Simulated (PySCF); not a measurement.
# CH5BFS− (SMILES CS[BH2-]F): PBE0/def2-TZVP

What is the vertical ionisation energy of CH5BFS− at PBE0/def2-TZVP? 

The calculation is run with PySCF 2.14.0.

**1. Starting point**

CH5BFS−: 9 atoms, total charge -1, spin state singlet. SMILES: `CS[BH2-]F`. The shape is that of a GFN2-xTB optimisation. This is one conformer, not always the lowest.

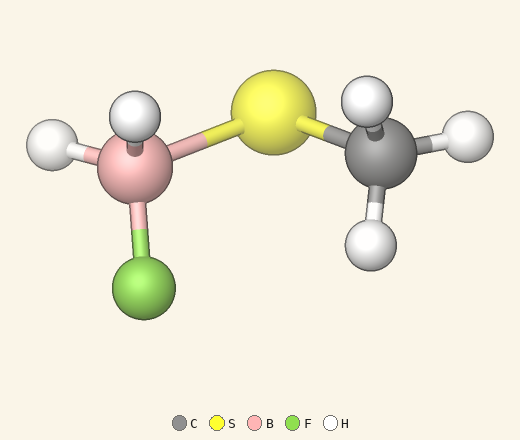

Viewed from a chosen angle; carbon grey, sulfur yellow, boron pink, fluorine green, hydrogen white.

**2. The energy at PBE0/def2-TZVP**

File geometry.xyz:

```xyz
9

C     -0.680100     1.109050    -0.556910
S     -1.130730    -0.260140     0.553500
B      0.636800    -1.113380     0.625000
F      1.005530    -1.525720    -0.673530
H     -0.238090     0.697230    -1.461300
H      0.042820     1.754550    -0.058240
H     -1.578560     1.672000    -0.800920
H      0.530970    -2.065360     1.354810
H      1.411360    -0.268230     1.017600
```

File input.py:

```python
from pyscf import gto, dft

mol = gto.M(
    atom='geometry.xyz',
    verbose=4,
    spin=0,
    max_memory=1860,
    charge=-1,
    basis='def2-tzvp',
)

mf = dft.RKS(mol)
mf.xc = 'pbe0'
mf.grids.level = 4
mf.conv_tol = 1e-10
mf.kernel()
if not mf.converged:
    mf = mf.newton().run(mf.mo_coeff, mf.mo_occ)

e_tot = mf.e_tot
print('E = %.10f Eh' % e_tot)
```

On the command line:

```bash
$ OMP_NUM_THREADS=1 python input.py
```

The log of the run:

```text
PySCF version 2.14.0

[INPUT] num. atoms = 9
[INPUT] num. electrons = 42
[INPUT] charge = -1
[INPUT] spin (= nelec alpha-beta = 2S) = 0
[INPUT] symmetry False subgroup None
[INPUT] Mole.unit = angstrom
[INPUT] Symbol           X                Y                Z      unit          X                Y                Z       unit  Magmom
[INPUT]  1 C     -0.680100000000   1.109050000000  -0.556910000000 AA   -1.285202737317   2.095800758449  -1.052407376032 Bohr   0.0
[INPUT]  2 S     -1.130730000000  -0.260140000000   0.553500000000 AA   -2.136770020829  -0.491593354044   1.045963409947 Bohr   0.0
[INPUT]  3 B      0.636800000000  -1.113380000000   0.625000000000 AA    1.203377596123  -2.103983272568   1.181078827853 Bohr   0.0
[INPUT]  4 F      1.005530000000  -1.525720000000  -0.673530000000 AA    1.900176310034  -2.883192942771  -1.272787236678 Bohr   0.0
[INPUT]  5 H     -0.238090000000   0.697230000000  -1.461300000000 AA   -0.449924892998   1.317573745830  -2.761456785827 Bohr   0.0
[INPUT]  6 H      0.042820000000   1.754550000000  -0.058240000000 AA    0.080918072654   3.315618971856  -0.110057649495 Bohr   0.0
[INPUT]  7 H     -1.578560000000   1.672000000000  -0.800920000000 AA   -2.983046071193   3.159622080273  -1.513519447687 Bohr   0.0
[INPUT]  8 H      0.530970000000  -2.065360000000   1.354810000000 AA    1.003387880360  -3.902964748632   2.560219850822 Bohr   0.0
[INPUT]  9 H      1.411360000000  -0.268230000000   1.017600000000 AA    2.667083863166  -0.506881238392   1.922985304357 Bohr   0.0

nuclear repulsion = 153.967094323753
number of shells = 66
number of NR pGTOs = 241
number of NR cGTOs = 160
basis = def2-tzvp
ecp = {}

******** <class 'pyscf.dft.rks.RKS'> ********
method = RKS
initial guess = minao
damping factor = 0
level_shift factor = 0
DIIS = <class 'pyscf.scf.diis.CDIIS'>
diis_start_cycle = 1
diis_space = 8
diis_damp = 0
SCF conv_tol = 1e-10
SCF conv_tol_grad = None
SCF max_cycles = 50
direct_scf = True
direct_scf_tol = 1e-13
XC library pyscf.dft.libxc version 7.0.0
    S. Lehtola, C. Steigemann, M. J.T. Oliveira, and M. A.L. Marques.,  SoftwareX 7, 1–5 (2018)
XC functionals = pbe0
radial grids:
    Treutler-Ahlrichs [JCP 102, 346 (1995); DOI:10.1063/1.469408] (M4) radial grids

becke partition: Becke, JCP 88, 2547 (1988); DOI:10.1063/1.454033
pruning grids: <function nwchem_prune>
grids dens level: 4
symmetrized grids: False
atomic radii adjust function: <function treutler_atomic_radii_adjust>
small_rho_cutoff = 0
Set gradient conv threshold to 1e-05
Initial guess from minao.
tot grids = 192784
init E= -563.830926920767
  HOMO = -0.276287804768573  LUMO = -0.0248332887224823  gap/eV = 6.84243
cycle= 1 E= -563.782051709616  delta_E= 0.0489  |g|= 0.59  |ddm|= 2.07
  HOMO = 0.0325977001096701  LUMO = 0.211436281752583  gap/eV = 4.86645
cycle= 2 E= -563.739567746585  delta_E= 0.0425  |g|= 0.864  |ddm|= 1.82
  HOMO = -0.0185778055064666  LUMO = 0.203996066266897  gap/eV = 6.05654
cycle= 3 E= -563.864033341991  delta_E= -0.124  |g|= 0.0808  |ddm|= 1.03
  HOMO = -0.0397432882674892  LUMO = 0.20044527770478  gap/eV = 6.53586
cycle= 4 E= -563.865527006883  delta_E= -0.00149  |g|= 0.0345  |ddm|= 0.121
  HOMO = -0.0361937491912426  LUMO = 0.201259475096026  gap/eV = 6.46143
cycle= 5 E= -563.865761892314  delta_E= -0.000235  |g|= 0.00474  |ddm|= 0.032
  HOMO = -0.0365100060061356  LUMO = 0.201120782965697  gap/eV = 6.46626
cycle= 6 E= -563.865767031505  delta_E= -5.14e-06  |g|= 0.0016  |ddm|= 0.00659
  HOMO = -0.0365696779008508  LUMO = 0.201109362746442  gap/eV = 6.46758
cycle= 7 E= -563.865767716833  delta_E= -6.85e-07  |g|= 0.000383  |ddm|= 0.00157
  HOMO = -0.0365232687104144  LUMO = 0.201116891617979  gap/eV = 6.46652
cycle= 8 E= -563.865767752467  delta_E= -3.56e-08  |g|= 0.000114  |ddm|= 0.000468
  HOMO = -0.0365325878779297  LUMO = 0.201117387869382  gap/eV = 6.46679
cycle= 9 E= -563.865767755758  delta_E= -3.29e-09  |g|= 1.44e-05  |ddm|= 0.000104
  HOMO = -0.0365319003757154  LUMO = 0.201117001423783  gap/eV = 6.46676
cycle= 10 E= -563.865767755805  delta_E= -4.73e-11  |g|= 5.42e-06  |ddm|= 1.79e-05
  HOMO = -0.0365318762416398  LUMO = 0.201117521280067  gap/eV = 6.46677
Extra cycle  E= -563.865767755802  delta_E= 2.96e-12  |g|= 6.7e-06  |ddm|= 9.94e-06
converged SCF energy = -563.865767755802
E = -563.8657677558 Eh
```

Run time: 17 s. Hardware: 1 thread of Intel Xeon 6975P-C (Granite Rapids), shared host; peak memory 1.2 GiB.

**3. Doublet neutral CH5BFS at the same level**

File input.xyz:

```xyz
9

C     -0.680100     1.109050    -0.556910
S     -1.130730    -0.260140     0.553500
B      0.636800    -1.113380     0.625000
F      1.005530    -1.525720    -0.673530
H     -0.238090     0.697230    -1.461300
H      0.042820     1.754550    -0.058240
H     -1.578560     1.672000    -0.800920
H      0.530970    -2.065360     1.354810
H      1.411360    -0.268230     1.017600
```

File input.py:

```python
from pyscf import gto, dft

mol = gto.Mole()
mol.atom = 'input.xyz'
mol.charge = 0
mol.verbose = 3
mol.spin = 1
mol.max_memory = 1860
mol.basis = 'def2-tzvp'
mol.build()

mf = dft.UKS(mol)
mf.xc = 'pbe0'
mf.grids.level = 4
mf.conv_tol = 1e-10
mf.kernel()
if not mf.converged:
    mf = mf.newton().run(mf.mo_coeff, mf.mo_occ)

e_final = mf.e_tot
print('E = %.10f Eh' % e_final)
```

On the command line:

```bash
$ OMP_NUM_THREADS=1 python input.py
```

The log of the run:

```text
converged SCF energy = -563.750204729645  <S^2> = 0.75583162  2S+1 = 2.0058231
E = -563.7502047296 Eh
```

Wall time 37 s (1 thread of Intel Xeon 6975P-C (Granite Rapids), shared host); peak memory 1.2 GiB.

**4. Summary of results**

At PBE0/def2-TZVP:

| quantity | value |
| --- | --- |
| singlet CH5BFS−: total energy | -563.86577 Eh |
| singlet CH5BFS−: HOMO energy | -0.99 eV |
| singlet CH5BFS−: LUMO energy | 5.47 eV |
| singlet CH5BFS−: HOMO–LUMO gap (to an unbound level, set by the basis) | 6.47 eV |
| doublet neutral CH5BFS: total energy | -563.75020 Eh |
| doublet neutral CH5BFS: dipole moment | 4.45 D |
| doublet neutral CH5BFS: HOMO energy (highest over α and β) | -7.92 eV |
| doublet neutral CH5BFS: LUMO energy (lowest over α and β) | -5.24 eV |
| doublet neutral CH5BFS: ⟨S²⟩ | 0.756 |
| vertical detachment energy (to the doublet neutral) | 3.145 eV |

**Reading.** The vertical ionisation energy comes to 3.14 eV (303 kJ/mol). −ε(HOMO) before ionisation, 0.99 eV, is 2.15 eV below this ionisation energy. Mulliken charges (doublet neutral CH5BFS) run from -0.35 on C1 to +0.19 on S2.
